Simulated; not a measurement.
## RbBr (Fm-3m): refractive index against wavelength

The refractive index of RbBr (Fm-3m) below the direct gap (4.36 eV on the mesh) is read from one computed spectrum, n = √(Re ε).

Cell: a, b, c = 4.847, 4.847, 4.847 Å (primitive vectors), 2 atoms.

Method: PBE, independent particles, k-mesh 10×10×10 with interpolation inside its cells, Gaussian parameter 0.15 eV.

Launch of the response step: `dft run input.yaml --threads 4 --pin off --max-ram 8192MiB --backend cpu --events-out ev --progress --plain --runs-dir out`. The run took 9 s, on 4 threads of AMD EPYC 7R43 64-Core Processor (Zen 3) (shared host).

```
wavelength (nm)  photon energy E (eV)       n
           1064                 1.165  1.6895
            850                 1.459  1.6956
            700                 1.771  1.7040
            633                 1.959  1.7101
            532                 2.331  1.7245
            450                 2.755  1.7460
            405                 3.061       ?
```

In the single-oscillator model n² − 1 = E₀E_d/(E₀² − E²), so 1/(n² − 1) = E₀/E_d − E²/(E₀E_d) is linear in E².

Working, on the rows shown:

| x = E² (eV²) | y = 1/(n² − 1) |
| --- | --- |
| 1.35784 | 0.539255 |
| 2.12762 | 0.533316 |
| 3.13716 | 0.525316 |
| 3.83641 | 0.519631 |
| 5.43137 | 0.506611 |
| 7.59115 | 0.488158 |

Means: x̄ = 3.9136, ȳ = 0.51871. Σ(x − x̄)(y − ȳ) = -0.2145, Σ(x − x̄)² = 26.16. Slope = -0.2145 / 26.16 = -0.008201; intercept = ȳ − slope · x̄ = 0.55081. Turned back into n, the line misses the rows shown by at most 0.00048.

Question: What does the fit predict for the withheld row, and how well does it do?

Answer: At x = 9.3718 the line gives y = 0.47395, that is 1.7635. The run gave 1.7656, so the extrapolation is off by 0.0021, 3 % of the range in the table.

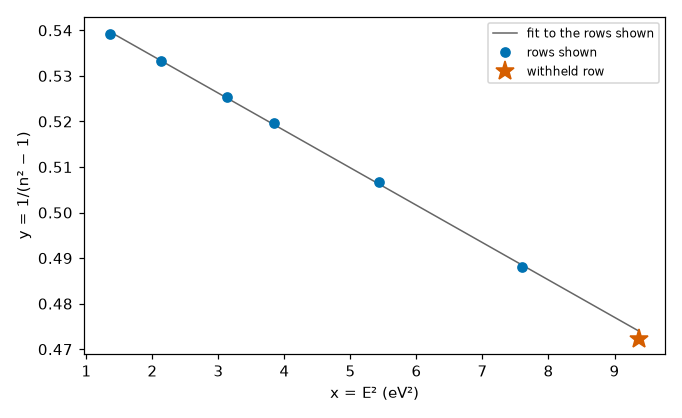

Refitted with all rows, the slope is -0.008351 and the intercept 0.55128. These give E₀ = √(intercept/−slope) = 8.12 eV and E_d = E₀/intercept = 14.7 eV; E₀ is 1.9 times the direct gap. The electronic limit at long wavelengths, without lattice vibrations, is n = √(1 + 1/intercept) = 1.677. The cell comes from an older database entry, whose edges can be off by a per cent or so. Excitons are left out and so are local fields; PBE gaps are as a rule too small. Spin-orbit coupling is left out.

[Logs are printed without paths, hosts, clocks, repeated set-up lines and the standing remarks that a program may print on its own settings, such as how far it seeks lower states.]
